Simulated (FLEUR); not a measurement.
# A series of single points on Ru

System: Ru (P6₃/mmc, 2 atoms in the cell).
Method: Kohn-Sham DFT of a periodic cell, PBEsol, all-electron, no spin polarisation (FLEUR MaX-R8.1 (later development tree)).

The 7 runs differ only in the geometry, by an even scaling of the cell at fixed fractional positions. The structure derives from an entry of the Crystallography Open Database.

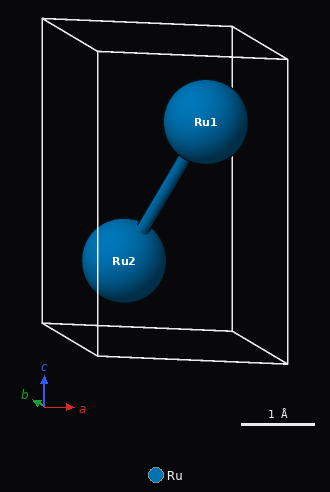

Figure 1. The structure of run 4 (ball-and-stick view of the cell of the calculation, seen slightly off an axis; atoms are numbered from 1 in the order of the input). An atom can appear more than once, as a periodic image.

**Input of run 4**
```
<?xml version="1.0" encoding="UTF-8" standalone="no"?>
<fleurInput fleurInputVersion="0.39">
   <comment>
      Ru                                                                                                  
   </comment>
   <calculationSetup>
      <cutoffs Kmax="4.36" Gmax="13.5" GmaxXC="13.5" numbands="0"/>
      <scfLoop itmax="60" minDistance="0.00001" maxIterBroyd="15" imix="Anderson" alpha="0.05" precondParam="0.0" spinf="2.0" sdNocoIR="T"/>
      <coreElectrons ctail="T" frcor="F" kcrel="0" coretail_lmax="0"/>
      <xcFunctional name="PBEs" relativisticCorrections="F"/>
      <magnetism jspins="1"/>
      <soc l_soc="F" theta="0.0" phi="0.0" spav="F"/>
      <expertModes spex="0" secvar="F"/>
      <geometryOptimization l_f="T" forcealpha="1.0" forcemix="BFGS" epsdisp="0.0005" epsforce="0.0002"/>
      <ldaU l_linMix="F" mixParam="0.05" spinf="1.0"/>
   </calculationSetup>
   <cell>
      <bzIntegration valenceElectrons="32.0" mode="hist" fermiSmearingEnergy="0.00183747">
         <kPointListSelection listName="default-1"/>
         <!-- k-points included here -->
         <xi:include xmlns:xi="http://www.w3.org/2001/XInclude" href="kpts.xml"> </xi:include>
      </bzIntegration>
      <!-- symmetry operations included here -->
      <xi:include xmlns:xi="http://www.w3.org/2001/XInclude" href="sym.xml"> </xi:include>
      <bulkLattice scale="1.0">
         <bravaisMatrix>
            <row-1>    5.1132209479426800     0.0000000000000000     0.0000000000000000</row-1>
            <row-2>   -2.5566104739713400     4.4281792361568231     0.0000000000000000</row-2>
            <row-3>    0.0000000000000000     0.0000000000000000     8.0916182929247409</row-3>
         </bravaisMatrix>
      </bulkLattice>
   </cell>
   <atomSpecies>
      <species name="Ruthenium (Ru)" element="Ru" atomicNumber="44">
         <mtSphere radius="2.25" gridPoints="767" logIncrement="0.017"/>
         <atomicCutoffs lmax="9" lnonsphr="9"/>
         <electronConfig flipSpins="F">
            <coreConfig>(1s1/2) (2s1/2) (2p1/2) (2p3/2) (3s1/2) (3p1/2) (3p3/2) (3d3/2) (3d5/2)</coreConfig>
            <valenceConfig>(4s1/2) (4p1/2) (4p3/2) (5s1/2) (4d3/2) (4d5/2)</valenceConfig>
            <stateOccupation state="(5s1/2)" spinUp="0.500000" spinDown="0.500000"/>
            <stateOccupation state="(4d3/2)" spinUp="1.400000" spinDown="1.400000"/>
            <stateOccupation state="(4d5/2)" spinUp="2.100000" spinDown="2.100000"/>
         </electronConfig>
         <energyParameters s="5" p="5" d="4" f="4"/>
         <lo type="SCLO" l="0" n="4" eDeriv="0"/>
         <lo type="SCLO" l="1" n="4" eDeriv="0"/>
         <lo type="SCLO" l="1" n="4" eDeriv="1"/>
         <lo type="SCLO" l="2" n="4" eDeriv="2"/>
         <lo type="SCLO" l="3" n="4" eDeriv="2"/>
      </species>
   </atomSpecies>
   <atomGroups>
      <atomGroup species="Ruthenium (Ru)">
         <relPos label="                   1">-1.000/3.000 1.000/3.000 -1.000/4.000</relPos>
         <relPos label="                   2">1.000/3.000 -1.000/3.000 1.000/4.000</relPos>
         <force calculate="T" relaxXYZ="TTT"/>
      </atomGroup>
   </atomGroups>
   <output dos="F" band="F" slice="F">
      <checks vchk="F" cdinf="F"/>
      <bandDOS minEnergy="-.5*Htr" maxEnergy="0.5*Htr" sigma="0.015" storeEVData="T"/>
      <vacuumDOS vacdos="F" integ="F" star="F" nstars="0" locx1="0.0" locy1="0.0" locx2="0.0" locy2="0.0" nstm="0" tworkf="0.0"/>
      <unfoldingBand unfoldBand="F" supercellX="1" supercellY="1" supercellZ="1"/>
      <plotting iplot="0" polar="F">
         <plot TwoD="T" vec1="  1.0  0.0  0.0" vec2="  0.0  1.0  0.0" vec3="  0.0  0.0  1.0" zero="  0.0  0.0  0.0" file="plot"/>
      </plotting>
      <chargeDensitySlicing numkpt="0" minEigenval="0.0" maxEigenval="0.0" nnne="0" pallst="F"/>
      <specialOutput eonly="F"/>
      <moessbauerParams electricFieldGradient="T" isomerShift="T" coreHyperfine="T" valenceHyperfine="T"/>
      <magneticCircularDichroism mcd="F" energyLo="-10.0" energyUp="0.0"/>
   </output>
  <!-- We include the file relax.xml here to enable relaxations (see documentation) -->
  <xi:include xmlns:xi="http://www.w3.org/2001/XInclude" href="relax.xml"> <xi:fallback/> </xi:include>
</fleurInput>
```

Command:
```bash
inpgen -f crystal.txt -profile fastHighL; fleur_MPI
```

Lattice vectors (Å) and fractional positions of run 4:
```
   2.705800    0.000000    0.000000
  -1.352900    2.343292    0.000000
   0.000000    0.000000    4.281900
Ru  0.666667  0.333333  0.750000
Ru  0.333333  0.666667  0.250000
```

Run 2 has the same physical settings and fractional positions; its lattice vectors (Å) are:
```
   2.669231    0.000000    0.000000
  -1.334615    2.311622    0.000000
   0.000000    0.000000    4.224029
```

**Results, with one run withheld**

| run | volume per atom (Å³) | free energy per atom, from the lowest run given (meV) |
| --- | --- | --- |
| 1 | 12.760 | 27.81 |
| 2 | 13.032 | ? |
| 3 | 13.303 | 0.00 |
| 4 | 13.575 | 4.97 |
| 5 | 13.846 | 20.75 |
| 6 | 14.118 | 46.00 |
| 7 | 14.389 | 79.76 |

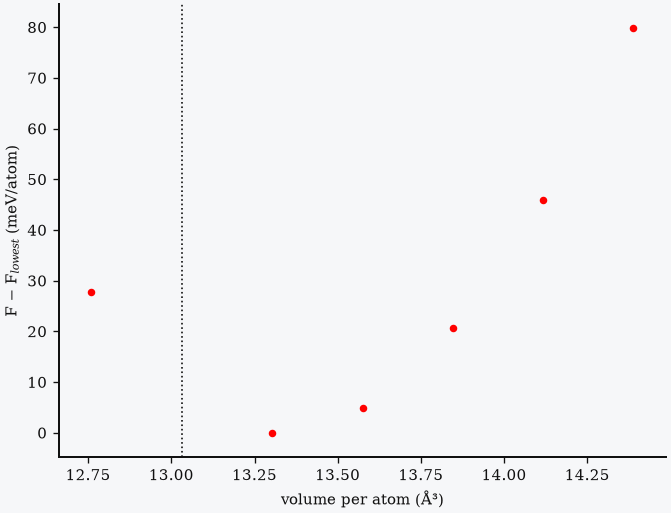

Figure 2. Free energy per atom of the runs given; the dotted line marks run 2.

What should run 2 give?

A cubic polynomial in V^(−2/3) (the Birch–Murnaghan form), fitted to the 6 runs given, misses them by at most 0.05 meV per atom. With x = V^(−2/3) − 0.17511 Å⁻², it reads F = 8.1707 − 5761.5 x + 1.0053e+06 x² + 2.2402e+06 x³ (meV per atom). At run 2 it gives 7.08 meV per atom, and the run itself gives 7.09. The fit has its minimum at 13.322 Å³ per atom, where V d²F/dV² gives 347 GPa. Cell shape and fractional positions are held, so this is the stiffness under even scaling; the relaxed bulk modulus wasn't computed.

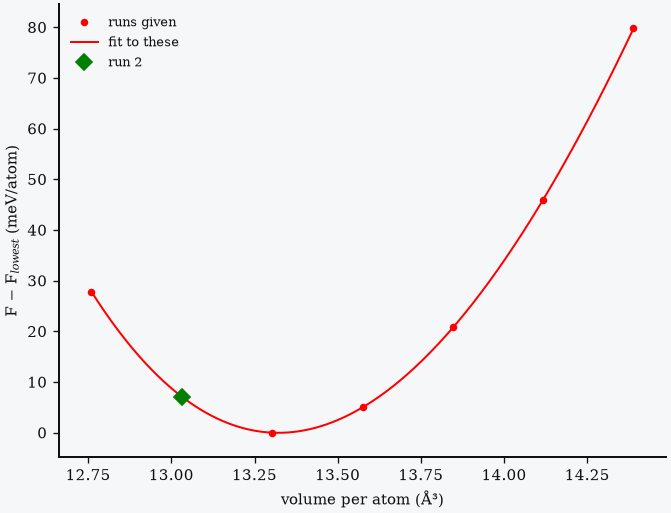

Figure 3. The fit and the withheld run.

**Output (run 2)**
```
Welcome to FLEUR        (www.flapw.de)
      MaX-Release 8.1          (www.max-centre.eu)

 ========== k-point set info ==========
 Selected k-point list: default-1
 k-point list type: mesh
 11 x 11 x 6
 Number of k points: 64

 ------------Calculation Setup---------------------------
 Number of MPI-tasks      :            1
 Number of PE/node        :            1
 Number of OMP-threads    :            1
 Most efficient MPI parallelization for:
           1           2           4           8          16          32          64
 Additional eigenvalue parallelization possible
 Number of basis functions:          334
 Approximate size of matrices (H+S) per k-point:         0.002 GB
 --------------------------------------------------------

 Iteration:     1   Distance:      20.28173899 me/bohr^3

 Iteration:     2   Distance:      18.05174429 me/bohr^3

 Iteration:     3   Distance:       5.90757854 me/bohr^3

 Iteration:     4   Distance:       2.41082338 me/bohr^3

 Iteration:     5   Distance:       1.13154890 me/bohr^3

 Iteration:     6   Distance:       0.99915321 me/bohr^3

 Iteration:     7   Distance:       0.11031769 me/bohr^3

 Iteration:     8   Distance:       0.01185826 me/bohr^3

 Iteration:     9   Distance:       0.00836650 me/bohr^3

 Iteration:    10   Distance:       0.00095075 me/bohr^3

 Iteration:    11   Distance:       0.00164457 me/bohr^3

 Iteration:    12   Distance:       0.00040362 me/bohr^3

 Iteration:    13   Distance:       0.00002145 me/bohr^3

 Iteration:    14   Distance:       0.00002370 me/bohr^3

 Iteration:    15   Distance:       0.00000151 me/bohr^3

 ********************************************************************
 Run finished successfully
 Stop message:
   all done
 ********************************************************************
```

Wall time of the runs with 2 atoms in the input: PBEsol equation of state (6 runs), 47 to 56 s each; PBEsol single point, 82 s. They ran on one thread of Arm Neoverse N1. The times give a sense of scale, and aren't a controlled comparison. The hosts were shared with other jobs, which can slow a run.
